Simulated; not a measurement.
**Run report: GaNH3BrO, molecular dynamics (part 1 of 3)**

System: GaNH3BrO, SMILES [NH2][Ga]([OH])[Br].
Method: RKS PBE-d4/6-31G*.

The geometry comes from this level: PBE0-D4/def2-TZVP. Figures and captions count atoms from 1; the log counts them from 0 in places.

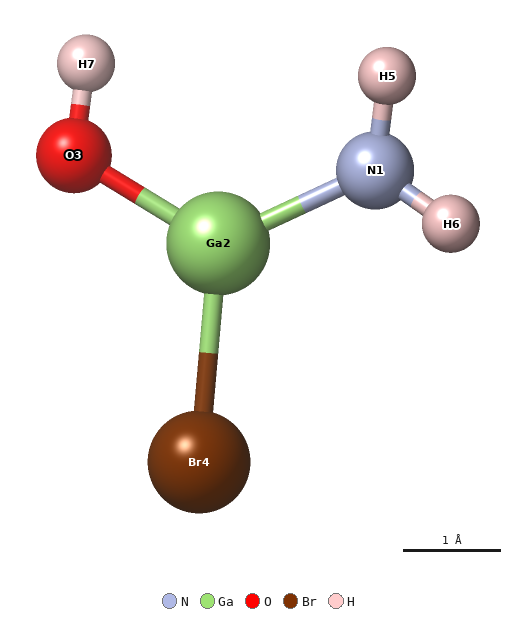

The input geometry (ball-and-stick view, seen at a tilt; atoms are numbered from 1 in the order of the input). Sticks mark near contacts. Bond lengths as drawn: Br–Ga 2.27 Å, Ga–N 1.81 Å, Ga–O 1.78 Å, H–N 1.01 Å and H–O 0.96 Å.

Input
```yaml
crystal:
  periodic: [false, false, false]
  atoms:
    - {symbol: N, position_ang: [-0.419283, 1.168606, 0.309512]}
    - {symbol: Ga, position_ang: [-0.165187, -0.536346, -0.226811]}
    - {symbol: O, position_ang: [1.325574, -1.461026, 0.051524]}
    - {symbol: Br, position_ang: [-1.856476, -1.660003, -1.241627]}
    - {symbol: H, position_ang: [0.336948, 1.772554, 0.583310]}
    - {symbol: H, position_ang: [-1.228288, 1.685391, 0.008804]}
    - {symbol: H, position_ang: [2.006722, -0.969176, 0.515288]}
basis:
  gaussian: {orbitals: "6-31G*"}
hamiltonian: {xc: {name: PBE}, dispersion: d4}
md: {timestep: 0.5 fs, n_steps: 50, ensemble: nvt_langevin, temperature: 500, initial_velocities: maxwell_boltzmann, friction: 0.01, seed: 213}
```

Command:
```bash
dft run in.yaml --threads 4 --pin off --events-out ev --progress --plain --max-ram 10444MiB
```

Log
```
Functional definition: PBE
  name "PBE"
  cite "Perdew, Burke & Ernzerhof, Phys. Rev. Lett. 77, 3865 (1996) doi:10.1103/PhysRevLett.77.3865"
  parent pbe
  parameter kappa = 0.804
  parameter beta = 0.06672455060314922
  exchange = pbe_x(kappa = kappa, mu = beta*pi^2/3)
  correlation = pbe_c(beta = beta)
1197 factors; their error is unknown
mean field evaluation 1: about -125960.2934 eV, gradient 9.0e1 eV
mean field evaluation 2: about -125861.5419 eV, gradient 2.0e2 eV
mean field evaluation 4: about -125973.4238 eV, gradient 2.7e1 eV
mean field evaluation 8: about -125974.7944 eV, gradient 4.3e-1 eV
mean field evaluation 16: about -125974.7624 eV, gradient 5.7e-5 eV
mean field -125974.76238285 eV, -4629.4871288088 hartree, gradient 5.7e-5 eV, S^2 0.000000; 0 other end points of the search recorded, 0 dependent functions left out
the calculation of the forces begins
reference -125974.76242882 eV, -4629.4871304982 hartree; 42, 42 occupied and 64, 64 virtual orbitals, 1197 factors
md step     0: t =     0.00 fs  T =   428.6 K  F+E_penalty+E_count = -125974.91519950 eV  E_kin = 0.387780 eV  (27 SCF iters)
these checks for a lower state are left out or cut short: starts, cluster_reference, orbital_swaps, neighbouring_geometries, increment
1197 factors; their error is unknown
mean field -125974.77834867 eV, -4629.4877155418 hartree, gradient 5.6e-6 eV, S^2 0.000000; 0 other end points of the search recorded, 0 dependent functions left out
the calculation of the forces begins
reference -125974.77839460 eV, -4629.4877172299 hartree; 42, 42 occupied and 64, 64 virtual orbitals, 1197 factors
md step     1: t =     0.50 fs  T =   474.1 K  F+E_penalty+E_count = -125974.93105117 eV  E_kin = 0.429005 eV  (31 SCF iters, 3 dispersion substeps)
[... from here on the SCF iterations and repeated set-up lines of each step are left out, up to the last step ...]
md step     2: t =     1.00 fs  T =   460.8 K  F+E_penalty+E_count = -125974.92687884 eV  E_kin = 0.416902 eV  (31 SCF iters, 3 dispersion substeps)
md step     3: t =     1.50 fs  T =   420.7 K  F+E_penalty+E_count = -125974.90368909 eV  E_kin = 0.380681 eV  (31 SCF iters, 3 dispersion substeps)
md step     4: t =     2.00 fs  T =   403.3 K  F+E_penalty+E_count = -125974.86917252 eV  E_kin = 0.364909 eV  (31 SCF iters, 3 dispersion substeps)
md step     5: t =     2.50 fs  T =   379.7 K  F+E_penalty+E_count = -125974.83412320 eV  E_kin = 0.343581 eV  (31 SCF iters, 3 dispersion substeps)
md step     6: t =     3.00 fs  T =   353.8 K  F+E_penalty+E_count = -125974.80801309 eV  E_kin = 0.320165 eV  (31 SCF iters, 3 dispersion substeps)
md step     7: t =     3.50 fs  T =   347.8 K  F+E_penalty+E_count = -125974.79303536 eV  E_kin = 0.314726 eV  (31 SCF iters, 3 dispersion substeps)
md step     8: t =     4.00 fs  T =   348.4 K  F+E_penalty+E_count = -125974.79307519 eV  E_kin = 0.315211 eV  (31 SCF iters, 3 dispersion substeps)
md step     9: t =     4.50 fs  T =   333.3 K  F+E_penalty+E_count = -125974.80953056 eV  E_kin = 0.301596 eV  (31 SCF iters, 3 dispersion substeps)
md step    10: t =     5.00 fs  T =   354.2 K  F+E_penalty+E_count = -125974.83160921 eV  E_kin = 0.320505 eV  (31 SCF iters, 3 dispersion substeps)
md step    11: t =     5.50 fs  T =   363.3 K  F+E_penalty+E_count = -125974.84379239 eV  E_kin = 0.328764 eV  (31 SCF iters, 3 dispersion substeps)
md step    12: t =     6.00 fs  T =   352.8 K  F+E_penalty+E_count = -125974.83317737 eV  E_kin = 0.319178 eV  (31 SCF iters, 3 dispersion substeps)
md step    13: t =     6.50 fs  T =   321.7 K  F+E_penalty+E_count = -125974.79396134 eV  E_kin = 0.291040 eV  (31 SCF iters, 3 dispersion substeps)
md step    14: t =     7.00 fs  T =   269.2 K  F+E_penalty+E_count = -125974.73458386 eV  E_kin = 0.243602 eV  (31 SCF iters, 3 dispersion substeps)
md step    15: t =     7.50 fs  T =   200.6 K  F+E_penalty+E_count = -125974.67704412 eV  E_kin = 0.181546 eV  (31 SCF iters, 3 dispersion substeps)
md step    16: t =     8.00 fs  T =   168.0 K  F+E_penalty+E_count = -125974.64157398 eV  E_kin = 0.152019 eV  (31 SCF iters, 3 dispersion substeps)
md step    17: t =     8.50 fs  T =   152.7 K  F+E_penalty+E_count = -125974.63890090 eV  E_kin = 0.138128 eV  (29 SCF iters, 3 dispersion substeps)
md step    18: t =     9.00 fs  T =   203.8 K  F+E_penalty+E_count = -125974.66851983 eV  E_kin = 0.184372 eV  (31 SCF iters, 3 dispersion substeps)
md step    19: t =     9.50 fs  T =   238.3 K  F+E_penalty+E_count = -125974.70432245 eV  E_kin = 0.215580 eV  (31 SCF iters, 3 dispersion substeps)
md step    20: t =    10.00 fs  T =   256.0 K  F+E_penalty+E_count = -125974.72220860 eV  E_kin = 0.231642 eV  (31 SCF iters, 3 dispersion substeps)
md step    21: t =    10.50 fs  T =   267.4 K  F+E_penalty+E_count = -125974.71498956 eV  E_kin = 0.241905 eV  (31 SCF iters, 3 dispersion substeps)
md step    22: t =    11.00 fs  T =   229.0 K  F+E_penalty+E_count = -125974.69014581 eV  E_kin = 0.207183 eV  (31 SCF iters, 3 dispersion substeps)
md step    23: t =    11.50 fs  T =   184.3 K  F+E_penalty+E_count = -125974.66131692 eV  E_kin = 0.166760 eV  (31 SCF iters, 3 dispersion substeps)
md step    24: t =    12.00 fs  T =   173.2 K  F+E_penalty+E_count = -125974.63795512 eV  E_kin = 0.156679 eV  (32 SCF iters, 3 dispersion substeps)
md step    25: t =    12.50 fs  T =   156.3 K  F+E_penalty+E_count = -125974.62997834 eV  E_kin = 0.141449 eV  (31 SCF iters, 3 dispersion substeps)
md step    26: t =    13.00 fs  T =   174.6 K  F+E_penalty+E_count = -125974.64569650 eV  E_kin = 0.157986 eV  (31 SCF iters, 3 dispersion substeps)
md step    27: t =    13.50 fs  T =   251.6 K  F+E_penalty+E_count = -125974.68268001 eV  E_kin = 0.227639 eV  (31 SCF iters, 3 dispersion substeps)
md step    28: t =    14.00 fs  T =   321.7 K  F+E_penalty+E_count = -125974.73008124 eV  E_kin = 0.291102 eV  (31 SCF iters, 3 dispersion substeps)
md step    29: t =    14.50 fs  T =   392.3 K  F+E_penalty+E_count = -125974.77348303 eV  E_kin = 0.355002 eV  (31 SCF iters, 3 dispersion substeps)
md step    30: t =    15.00 fs  T =   473.1 K  F+E_penalty+E_count = -125974.80061647 eV  E_kin = 0.428061 eV  (31 SCF iters, 3 dispersion substeps)
md step    31: t =    15.50 fs  T =   493.0 K  F+E_penalty+E_count = -125974.79991501 eV  E_kin = 0.446072 eV  (31 SCF iters, 3 dispersion substeps)
md step    32: t =    16.00 fs  T =   463.5 K  F+E_penalty+E_count = -125974.77351677 eV  E_kin = 0.419341 eV  (31 SCF iters, 3 dispersion substeps)
md step    33: t =    16.50 fs  T =   389.7 K  F+E_penalty+E_count = -125974.74248552 eV  E_kin = 0.352649 eV  (31 SCF iters, 3 dispersion substeps)
md step    34: t =    17.00 fs  T =   388.1 K  F+E_penalty+E_count = -125974.73426032 eV  E_kin = 0.351192 eV  (31 SCF iters, 3 dispersion substeps)
md step    35: t =    17.50 fs  T =   416.6 K  F+E_penalty+E_count = -125974.76299079 eV  E_kin = 0.376907 eV  (31 SCF iters, 3 dispersion substeps)
md step    36: t =    18.00 fs  T =   505.4 K  F+E_penalty+E_count = -125974.81526687 eV  E_kin = 0.457276 eV  (29 SCF iters, 3 dispersion substeps)
md step    37: t =    18.50 fs  T =   563.2 K  F+E_penalty+E_count = -125974.86565203 eV  E_kin = 0.509638 eV  (31 SCF iters, 3 dispersion substeps)
md step    38: t =    19.00 fs  T =   569.0 K  F+E_penalty+E_count = -125974.89073748 eV  E_kin = 0.514865 eV  (31 SCF iters, 3 dispersion substeps)
md step    39: t =    19.50 fs  T =   594.2 K  F+E_penalty+E_count = -125974.88316271 eV  E_kin = 0.537644 eV  (31 SCF iters, 3 dispersion substeps)
md step    40: t =    20.00 fs  T =   558.1 K  F+E_penalty+E_count = -125974.84294264 eV  E_kin = 0.505014 eV  (31 SCF iters, 3 dispersion substeps)
md step    41: t =    20.50 fs  T =   514.7 K  F+E_penalty+E_count = -125974.78269287 eV  E_kin = 0.465726 eV  (31 SCF iters, 3 dispersion substeps)
md step    42: t =    21.00 fs  T =   435.9 K  F+E_penalty+E_count = -125974.72039007 eV  E_kin = 0.394375 eV  (31 SCF iters, 3 dispersion substeps)
md step    43: t =    21.50 fs  T =   396.0 K  F+E_penalty+E_count = -125974.67452413 eV  E_kin = 0.358282 eV  (31 SCF iters, 3 dispersion substeps)
md step    44: t =    22.00 fs  T =   371.7 K  F+E_penalty+E_count = -125974.65889724 eV  E_kin = 0.336358 eV  (31 SCF iters, 3 dispersion substeps)
md step    45: t =    22.50 fs  T =   378.2 K  F+E_penalty+E_count = -125974.67602155 eV  E_kin = 0.342196 eV  (31 SCF iters, 3 dispersion substeps)
md step    46: t =    23.00 fs  T =   376.7 K  F+E_penalty+E_count = -125974.71448128 eV  E_kin = 0.340818 eV  (31 SCF iters, 3 dispersion substeps)
md step    47: t =    23.50 fs  T =   438.0 K  F+E_penalty+E_count = -125974.75961277 eV  E_kin = 0.396346 eV  (31 SCF iters, 3 dispersion substeps)
md step    48: t =    24.00 fs  T =   490.0 K  F+E_penalty+E_count = -125974.79688053 eV  E_kin = 0.443407 eV  (31 SCF iters, 3 dispersion substeps)
md step    49: t =    24.50 fs  T =   503.0 K  F+E_penalty+E_count = -125974.81228125 eV  E_kin = 0.455123 eV  (31 SCF iters, 3 dispersion substeps)
these checks for a lower state are left out or cut short: starts, cluster_reference, orbital_swaps, neighbouring_geometries, increment
1197 factors; their error is unknown
mean field -125974.64747916 eV, -4629.4829061763 hartree, gradient 9.5e-6 eV, S^2 0.000000; 0 other end points of the search recorded, 0 dependent functions left out
the calculation of the forces begins
reference -125974.64752710 eV, -4629.4829079379 hartree; 42, 42 occupied and 64, 64 virtual orbitals, 1197 factors
1197 factors; their error is unknown
mean field evaluation 416: about -125974.6777 eV, gradient 9.2e-1 eV
mean field -125974.64747916 eV, -4629.4829061763 hartree, gradient 1.2e-5 eV, S^2 0.000000; 1 other end points of the search recorded, 0 dependent functions left out
the calculation of the forces begins
reference -125974.64752710 eV, -4629.4829079379 hartree; 42, 42 occupied and 64, 64 virtual orbitals, 1197 factors
md step    50: t =    25.00 fs  T =   479.9 K  F+E_penalty+E_count = -125974.79875564 eV  E_kin = 0.434200 eV  (29 SCF iters, 3 dispersion substeps)
```

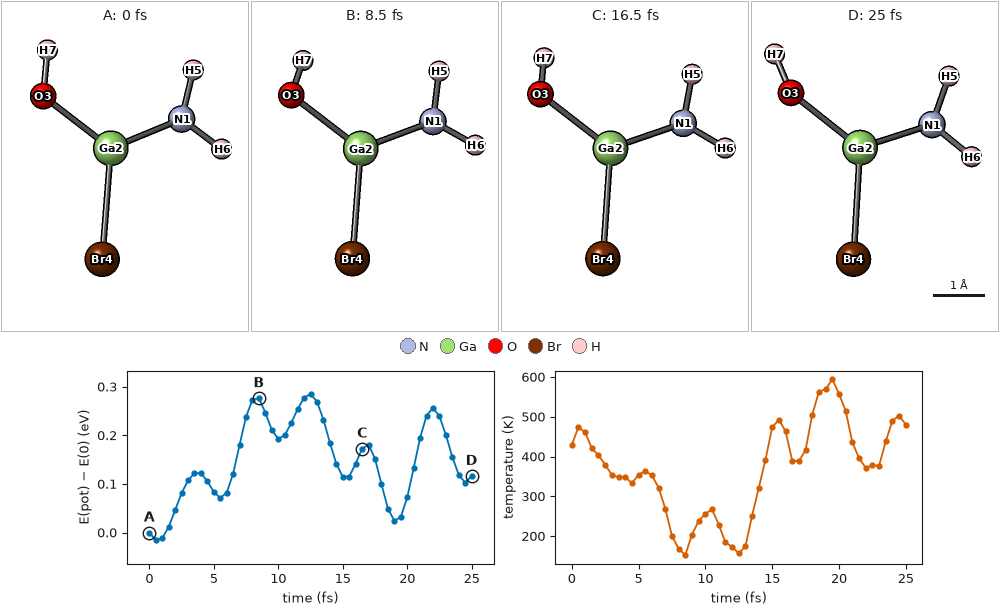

Frames of the molecular dynamics (ball-and-stick, seen at a tilt) above the curves, on which the letters mark them. The trajectory kept here has 51 frames over 25 fs. The temperature starts at 429 K, ranges from 153 to 594 K and averages 427 K over the second half. The potential energy ends 0.116 eV above its first value. After an unweighted best fit of the last frame on the first, the root-mean-square displacement is 0.19 Å, and H7 has moved furthest (0.34 Å).

```
Total energy: -125974.79880357 eV, -4629.4884672458 hartree
Atom 0 at    -0.505003     1.177920     0.281979 Å, force     0.387693    -0.097855    -0.003507 eV/Å
Atom 1 at    -0.126988    -0.544830    -0.288284 Å, force     0.870912     0.286881     0.814200 eV/Å
Atom 2 at     1.392769    -1.474090     0.048898 Å, force    -1.120931    -0.524546    -1.495886 eV/Å
Atom 3 at    -1.898950    -1.618081    -1.199318 Å, force    -0.335196    -0.387798    -0.303267 eV/Å
Atom 4 at     0.305529     1.807417     0.277882 Å, force    -0.055991    -0.018204     0.033051 eV/Å
Atom 5 at    -1.248744     1.603352    -0.272093 Å, force    -0.168145     0.082412    -0.071854 eV/Å
Atom 6 at     2.011004    -1.352486     0.760956 Å, force     0.421657     0.659110     1.027264 eV/Å
Dipole moment:     0.313340     0.535055     0.128165 e Å
```

Trajectory as extended XYZ (Å, eV, eV/Å), 51 frames, from step=0 to step=50
```
7
Properties=species:S:1:pos:R:3:forces:R:3 step=0 time_fs=0.0 energy=-125974.91520 temperature=428.6
N    -0.4193    1.1686    0.3095   -0.0874  -0.1856   0.2177
Ga   -0.1652   -0.5363   -0.2268   -0.0290   0.1801  -0.0269
O     1.3256   -1.4610    0.0515   -0.1348  -0.9164  -0.3851
Br   -1.8565   -1.6600   -1.2416   -0.2841  -0.1882  -0.1610
H     0.3369    1.7726    0.5833    0.4586   0.3070   0.1250
H    -1.2283    1.6854    0.0088   -0.4671   0.2526  -0.2049
H     2.0067   -0.9692    0.5153    0.5438   0.5505   0.4352
7
Properties=species:S:1:pos:R:3:forces:R:3 step=1 time_fs=0.5 energy=-125974.93105 temperature=474.1
N    -0.4204    1.1693    0.3073   -0.4037   0.0803   0.1017
Ga   -0.1657   -0.5369   -0.2278   -0.0290   0.1743  -0.0300
O     1.3277   -1.4638    0.0499    0.3579  -0.4553  -0.0100
Br   -1.8562   -1.6594   -1.2404   -0.3127  -0.2083  -0.1803
H     0.3449    1.7649    0.5804    0.3799   0.2961   0.1002
H    -1.2344    1.6996    0.0051   -0.0319  -0.0217  -0.0541
H     1.9969   -0.9505    0.5391    0.0395   0.1346   0.0726
7
Properties=species:S:1:pos:R:3:forces:R:3 step=2 time_fs=1.0 energy=-125974.92688 temperature=460.8
N    -0.4218    1.1698    0.3050   -0.6704   0.3940   0.0059
Ga   -0.1662   -0.5374   -0.2287   -0.0349   0.1671  -0.0387
O     1.3294   -1.4665    0.0480    0.8129   0.0128   0.3863
Br   -1.8560   -1.6587   -1.2392   -0.3431  -0.2298  -0.2002
H     0.3544    1.7573    0.5765    0.2424   0.2534   0.0553
H    -1.2417    1.7141    0.0000    0.4129  -0.3047   0.0999
H     1.9874   -0.9312    0.5620   -0.4198  -0.2927  -0.3085
7
Properties=species:S:1:pos:R:3:forces:R:3 step=3 time_fs=1.5 energy=-125974.90369 temperature=420.7
N    -0.4236    1.1702    0.3027   -0.8655   0.7124  -0.0650
Ga   -0.1666   -0.5378   -0.2297   -0.0397   0.1565  -0.0495
O     1.3311   -1.4692    0.0461    1.1440   0.4204   0.7297
Br   -1.8557   -1.6580   -1.2379   -0.3735  -0.2514  -0.2196
H     0.3650    1.7499    0.5719    0.0657   0.1917  -0.0015
H    -1.2495    1.7281   -0.0049    0.8254  -0.5709   0.2418
H     1.9771   -0.9137    0.5831   -0.7564  -0.6585  -0.6359
```

Time and hardware: the run behind this (7 atoms in its input) took 30 s of wall time on 4 threads of Intel Xeon 6975P-C. The host was shared, so the time is rough. The program was a development build.
